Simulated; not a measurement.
Single-point calculation of Ta2O5

- system: Ta2O5 (Pmmn, 14 atoms in the cell)
- method: DFT r2SCAN, scalar-relativistic, plane waves, PAW, no spin polarisation

The structure derives from a Materials Project entry. It belongs to a series of runs on one base structure; here: structure listed in a database for this formula (Pmmn, No. 59). Figures and captions count atoms from 1; the log counts them from 0 in places.

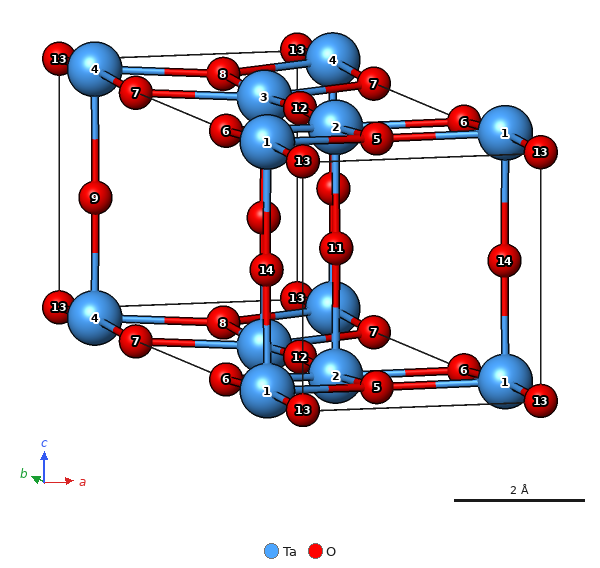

**Figure 1.** The input geometry (ball-and-stick view of the cell of the calculation, seen slightly off an axis; atoms are numbered from 1 in the order of the input).

Input
```yaml
crystal:
  lattice:
    - [3.84085413, 0.0, 0.0]
    - [0.0, 13.0373230544, 0.0]
    - [0.0, 0.0, 3.8741645114]
  atoms:
    - { symbol: Ta, position: [0.0, 0.14579693, 0.02271197] }
    - { symbol: Ta, position: [0.5, 0.35420307, 0.97728803] }
    - { symbol: Ta, position: [0.5, 0.64579693, 0.97728803] }
    - { symbol: Ta, position: [0.0, 0.85420307, 0.02271197] }
    - { symbol: O, position: [0.5, 0.18522554, 0.00205837] }
    - { symbol: O, position: [0.0, 0.31477446, 0.99794163] }
    - { symbol: O, position: [0.0, 0.68522554, 0.99794163] }
    - { symbol: O, position: [0.5, 0.81477446, 0.00205837] }
    - { symbol: O, position: [0.0, 0.85107074, 0.50764741] }
    - { symbol: O, position: [0.5, 0.64892926, 0.49235259] }
    - { symbol: O, position: [0.5, 0.35107074, 0.49235259] }
    - { symbol: O, position: [0.5, 0.5, 0.99500122] }
    - { symbol: O, position: [0.0, 0.0, 0.00499878] }
    - { symbol: O, position: [0.0, 0.14892926, 0.50764741] }
basis:
  ecutwfc: 500
kpoints:
  mp_grid: { grid: [6, 2, 6] }
hamiltonian:
  xc: r2scan
scf:
  occupations: { method: gaussian, width: 0.1 }
  lower_state_search: "off"
output:
  forces: true
  stress: true
  eigenvalues: true
```

Machine: 1 thread of Arm Neoverse V1, 24 GiB of memory available, shared host.

Run as:
```bash
dft run input.yaml --threads 1 --pin off --max-ram 3072MiB --backend cpu --events-out ev --progress --plain --runs-dir out
```

The program's output
```
Engine: dft, aarch64-unknown-linux-gnu
Pseudopotentials: kind: paw
Pseudopotential: Ta, paw, valence charge 13, recommended cutoff 500 eV (meta_gga), Ta.paw
Pseudopotential: O, paw, valence charge 6, recommended cutoff 500 eV (meta_gga), O.paw
Functional definition: r2SCAN
  parameter k0 = 0.174
  parameter k1 = 0.065
  parameter a1 = 4.9479
  exchange = r2scan_x(k0 = k0, k1 = k1, a1 = a1)
  correlation = r2scan_c
Crystal: 14 atoms, lattice volume = 193.997 Å³
Basis set: ecut = 500 eV, 4871 PW (Γ), exchange–correlation on 120×384×120 points (64 copies of the dense FFT grid, shifted against one another)
Bands: 70, of which v1, the nominal top of the filled ones, is band 56 counted from 1 (55 counted from 0)
Symmetry: 8 space group operations
Space group: Pmmn (ITA 59), of the structure as read, at distance tolerance 5.8e-5 Å
k-points: 32 of 72
Non-local potential: Ta, projectors of the file, l = 0: 3, l = 1: 2, l = 2: 2, l = 3: 1
Non-local potential: O, projectors of the file, l = 0: 2, l = 1: 2, l = 2: 1
PAW form: soft (Blöchl's): semilocal exchange-correlation on the pseudo side does not see the compensation charge
PAW frozen core: Ta, regenerated for the run's functional (the file was generated under x = pbe(κ = 0.804, μ = 0.2195149727645171), c = pbe(β = 0.06672455060314922))
PAW frozen core: O, regenerated for the run's functional (the file was generated under x = pbe(κ = 0.804, μ = 0.2195149727645171), c = pbe(β = 0.06672455060314922))
PAW one-centre angular grid: Ta, 590 points (default); XC on 160 Gauss nodes
PAW one-centre angular grid: O, 302 points (default); XC on 160 Gauss nodes
Initial density: superposition of atomic densities (neutral atoms: chi_scale 0, normalization atom), corrected by the library's trained network
Initial wavefunctions: pseudopotential atomic-orbital guess
Functional: x = r2scan, c = r2scan; τ floored in thin density (d = 2e-4 eV/Å³)
SCF iter   1: F=-45480.056998 eV  HF=-45480.021051 eV  |F-HF|=3.59e-2  |Δ(HF+E_count)|=         —  Δρ=1.04e-2  dr2=2.41e-1  dr2_τ=9.28e-1  ethr=1.77e-3  ⟨swp⟩=5.8  Hψ=8985  notcnv=0  defer=1
preconditioner: auto → Resta (q_TF=auto, 2.490 Å⁻¹)  ε∞=4.7  [insulator: Δε(μ)=3.002 eV  Ē_g=12.361 eV  σ=0.100 eV  W_gap=1.00  n_scr=50 (ndim 8)  ℏωp=23.8 eV  f_vac=0.157  D(μ)=0.00/eV (n_scr^D=0)  ε∞_Penn≈4.7]
SCF iter   2: F=-45480.170455 eV  HF=-45480.171778 eV  |F-HF|=1.32e-3  |Δ(HF+E_count)|=   1.51e-1  Δρ=5.36e-3  dr2=2.35e-2  dr2_τ=1.27e-2  ethr=2.15e-4  ⟨swp⟩=2.0  Hψ=4185  notcnv=0  defer=258
SCF iter   3: F=-45480.172185 eV  HF=-45480.173311 eV  |F-HF|=1.13e-3  |Δ(HF+E_count)|=   1.53e-3  Δρ=2.28e-3  dr2=6.67e-3  dr2_τ=7.54e-4  ethr=2.10e-5  ⟨swp⟩=2.2  Hψ=3396  notcnv=0  defer=98
automatic band count: iteration 3 solves 65 bands in place of 70: the levels show a gap, and the empty bands left out lie too high to hold charge; the band table lists the bands solved (type scf.n_extra_bands for more)
SCF iter   4: F=-45480.173481 eV  HF=-45480.173546 eV  |F-HF|=6.49e-5  |Δ(HF+E_count)|=   2.35e-4  Δρ=4.26e-4  dr2=2.74e-4  dr2_τ=5.16e-5  ethr=5.96e-6  ⟨swp⟩=2.8  Hψ=4017  notcnv=0  defer=98
SCF iter   5: F=-45480.173577 eV  HF=-45480.173570 eV  |F-HF|=6.26e-6  |Δ(HF+E_count)|=   2.41e-5  Δρ=1.57e-4  dr2=5.22e-5  dr2_τ=5.79e-6  ethr=2.45e-7  ⟨swp⟩=2.0  Hψ=3390  notcnv=0  defer=98
SCF iter   6: F=-45480.173627 eV  HF=-45480.173626 eV  |F-HF|=1.14e-6  |Δ(HF+E_count)|=   5.55e-5  Δρ=5.35e-5  dr2=7.53e-6  dr2_τ=4.24e-7  ethr=4.66e-8  ⟨swp⟩=2.1  Hψ=3012  notcnv=0  defer=98
SCF iter   7: F=-45480.173628 eV  HF=-45480.173628 eV  |F-HF|=2.17e-8  |Δ(HF+E_count)|=   2.69e-6  Δρ=2.22e-5  dr2=9.37e-7  dr2_τ=9.12e-8  ethr=6.73e-9  ⟨swp⟩=2.0  Hψ=3236  notcnv=0  defer=98
SCF iter   8: F=-45480.173629 eV  HF=-45480.173629 eV  |F-HF|=6.97e-8  |Δ(HF+E_count)|=   3.23e-7  Δρ=1.25e-5  dr2=3.18e-7  dr2_τ=3.06e-8  ethr=8.36e-10  ⟨swp⟩=2.0  Hψ=3198  notcnv=0  defer=98
SCF iter   9: F=-45480.173629 eV  HF=-45480.173629 eV  |F-HF|=2.90e-8  |Δ(HF+E_count)|=   7.07e-8  Δρ=3.00e-6  dr2=2.18e-8  dr2_τ=1.37e-9  ethr=8.93e-11  ⟨swp⟩=8.9  Hψ=9297  notcnv=0
SCF 1 converged in 9 iterations: F = -45480.173629 eV  dr2 = 2.18e-8
  greatest PAW one-centre occupation: 0.998 electrons in one spin orbital (limit 2), on the Ta atom at site 3 (counted from 0), in its partial waves of l = 0
```

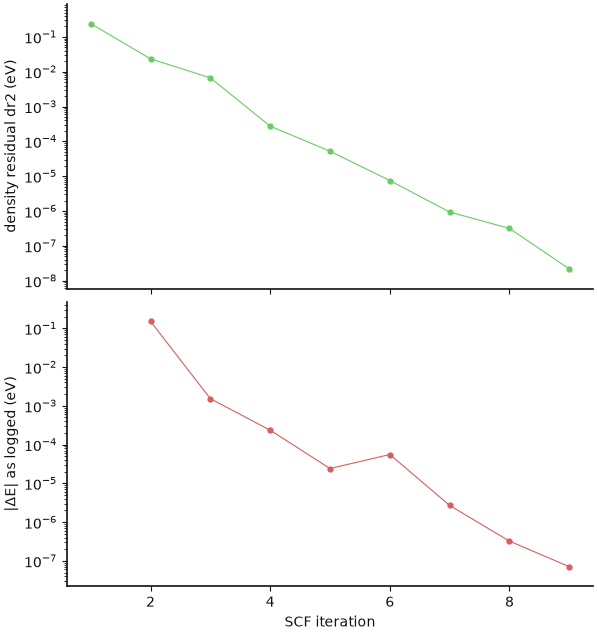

**Figure 2.** Convergence of the self-consistent field: density residual dr2 and size of the energy change against the SCF iteration. The residual falls at every step.

```
SCF converged after 9 iterations
Free energy (F): -45480.173629 eV
Harris-Foulkes:  -45480.173629 eV  (|F-HF|=2.90e-8)
Internal energy: -45480.173629 eV  (E = F + TS)
E sigma→0 (E₀):  -45480.173629 eV
Fermi energy:    8.037283 eV
--- Per-component energies (eV) ---
  E_band       = -1205.468294
  E_kinetic    = 3214.454553
  E_local      = -8848.566066  (includes V_loc(G=0)·N_el)
  E_nonlocal   = 531.495790
  E_hartree    = 3287.122432
  E_xc         = -1546.076084
  E_vxc        = -1936.368575  (∫ρ·V_xc dr)
  E_paw        = -35293.458294  (= ΣΔE_a)
  E_vpaw       = -853.237472  (= ΣTr[D̂ρ^β])
  E_aug_tail   = 0.010765  (compensation charges beyond the density's cutoff)
  E_vtau       = 112.496283  (kinetic-family band-sum trace: ∫τ·v_τ [+ j·A + Jᵃ·Aᵃ] dr)
  E_ewald      = -6821.812195
  E_core_change = -3.344530  (= ΣΔE_core)
  E_smearing   = -0.000000  (= −TS)
  E_closure    = 0.000000  (closes the sum)
  Σ components = -45480.173629   (vs F -45480.173629, Δ=0.00e0)
--- Forces (eV/Å), atoms counted from 1 ---
  atom   1  Ta     0.00000000    -0.02293804     0.06131309
  atom   2  Ta     0.00000000     0.02293804    -0.06131309
  atom   3  Ta     0.00000000    -0.02293804    -0.06131309
  atom   4  Ta     0.00000000     0.02293804     0.06131309
  atom   5  O      0.00000000     0.00275209     0.00566251
  atom   6  O      0.00000000    -0.00275209    -0.00566251
  atom   7  O      0.00000000     0.00275209    -0.00566251
  atom   8  O      0.00000000    -0.00275209     0.00566251
  atom   9  O      0.00000000    -0.01339761    -0.07317237
  atom  10  O      0.00000000     0.01339761     0.07317237
  atom  11  O      0.00000000    -0.01339761     0.07317237
  atom  12  O      0.00000000     0.00000000    -0.00282293
  atom  13  O      0.00000000     0.00000000     0.00282293
  atom  14  O      0.00000000     0.01339761    -0.07317237
  max |Σ_I F_I| component: 3.47e-18 eV/Å
--- Stress (GPa, compression-positive) ---
       -0.793499       0.000000       0.000000
        0.000000      -0.934470       0.000000
        0.000000       0.000000      -1.250655
  P = ⅓ Tr σ = -0.9929 GPa (-9.929 kbar)
--- Band table (eV; the first three rows and the last of 32) ---
  k-point 0: bands = ["-62.8918", "-62.8913", "-62.8837", "-62.8832", "-28.9853", "-28.8964", "-28.8211", "-28.7896", "-28.7862", "-28.7283", "-28.7281", "-28.7247", "-28.6190", "-28.6155", "-28.6038", "-28.6002", "-12.8168", "-12.6445", "-12.0647", "-12.0502", "-11.6068", "-11.3766", "-11.3401", "-11.3116", "-11.2866", "-11.1916", "0.5728", "1.4758", "1.5232", "1.5490", "1.6539", "3.0225", "3.3971", "3.4638", "3.5129", "3.7212", "3.9183", "4.0471", "4.0819", "4.1488", "4.1816", "4.5094", "4.8428", "4.8963", "5.1826", "5.3824", "5.5611", "5.5658", "5.6793", "5.6880", "5.7222", "5.7850", "5.8322", "5.8701", "5.9816", "5.9972", "9.4327", "9.4549", "9.8430", "9.8705", "9.9379", "10.0383", "11.3717", "11.5073", "11.5537"]
  k-point 1: bands = ["-62.8917", "-62.8912", "-62.8835", "-62.8830", "-28.9838", "-28.8950", "-28.8199", "-28.7883", "-28.7849", "-28.7273", "-28.7269", "-28.7234", "-28.6526", "-28.6489", "-28.6367", "-28.6330", "-12.7790", "-12.6075", "-12.0528", "-12.0341", "-11.5354", "-11.3405", "-11.0498", "-11.0467", "-10.9694", "-10.9369", "0.5813", "1.4918", "1.5240", "1.5622", "1.6730", "2.8006", "2.9184", "3.1041", "3.3950", "3.4703", "3.5117", "3.7350", "4.0197", "4.0741", "4.0947", "4.1394", "4.1878", "4.4742", "4.5342", "5.0177", "5.0472", "5.0478", "5.1173", "5.2152", "5.3650", "5.4480", "5.5266", "5.5689", "5.6904", "5.9919", "10.2464", "10.3239", "10.5676", "10.5683", "10.6751", "10.7926", "11.4327", "11.6264", "11.8799"]
  k-point 2: bands = ["-62.8913", "-62.8908", "-62.8832", "-62.8827", "-28.9809", "-28.8923", "-28.8176", "-28.7857", "-28.7823", "-28.7278", "-28.7244", "-28.7210", "-28.7185", "-28.7121", "-28.7016", "-28.6977", "-12.7245", "-12.5561", "-12.0370", "-12.0138", "-11.4823", "-11.3267", "-10.3653", "-10.3549", "-10.2451", "-10.2388", "0.5995", "1.4710", "1.5276", "1.5986", "1.6912", "1.7158", "1.7173", "1.8995", "2.0142", "2.2201", "2.7891", "2.8608", "3.3411", "3.4803", "3.7520", "3.9929", "4.0432", "4.1980", "4.2984", "4.3081", "4.3982", "4.5255", "4.6389", "4.6789", "4.9119", "4.9686", "5.1044", "5.4111", "6.2060", "6.2834", "11.1925", "11.3429", "11.8273", "11.8940", "12.0138", "12.0730", "12.1753", "12.2774", "12.8610"]
  k-point 31: bands = ["-62.8860", "-62.8860", "-62.8855", "-62.8855", "-28.9681", "-28.9681", "-28.9356", "-28.9356", "-28.8017", "-28.8017", "-28.7475", "-28.7475", "-28.7370", "-28.7370", "-28.7330", "-28.7330", "-11.7469", "-11.7469", "-11.3807", "-11.3807", "-11.0947", "-11.0947", "-9.8603", "-9.8603", "-9.8472", "-9.8472", "0.6907", "0.6907", "0.8358", "0.8358", "0.9716", "0.9716", "0.9783", "0.9783", "1.4685", "1.4685", "1.6659", "1.6659", "1.7773", "1.7773", "2.7955", "2.7955", "2.9635", "2.9635", "3.1917", "3.1917", "4.1935", "4.1935", "4.6859", "4.6859", "6.0199", "6.0199", "6.5288", "6.5288", "6.6394", "6.6394", "10.3533", "10.3533", "12.1239", "12.1239", "12.7051", "12.7051", "13.3055", "13.3055", "13.5807"]
```

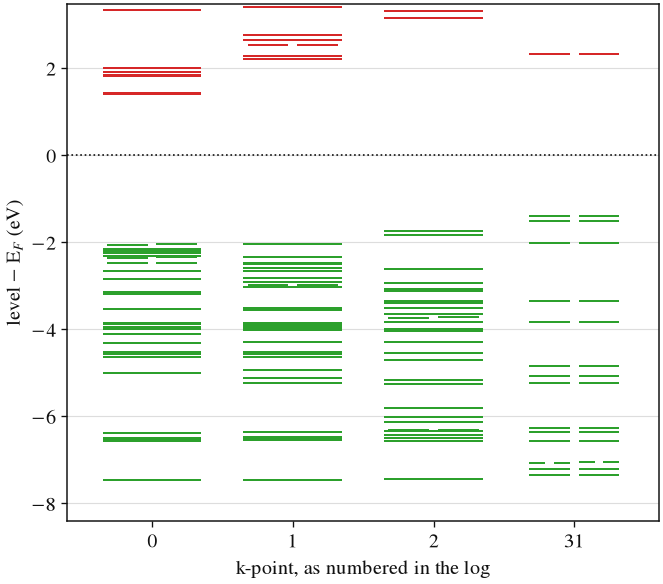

**Figure 3.** Kohn–Sham levels near the Fermi level (dotted) at the few k-points that the log prints; levels within 0.02 eV of each other stand side by side. Among these points the highest filled and lowest empty levels are 2.79 eV apart, which is the gap on the mesh.

Key numbers

- outcome: converged
- space group (tolerance 0.01 Å): Pmmn (59)
- electrons treated: 112
- free energy: −45480.1736 eV
- Fermi energy: 8.037 eV
- gap on the k-point mesh: 2.79 eV
- pressure: −0.99 GPa
- largest force (length of the vector): 0.074 eV/Å
- wall time: 72 s
- peak memory: 0.98 GiB

Remarks

Spin–orbit coupling is left out, which matters for Ta.
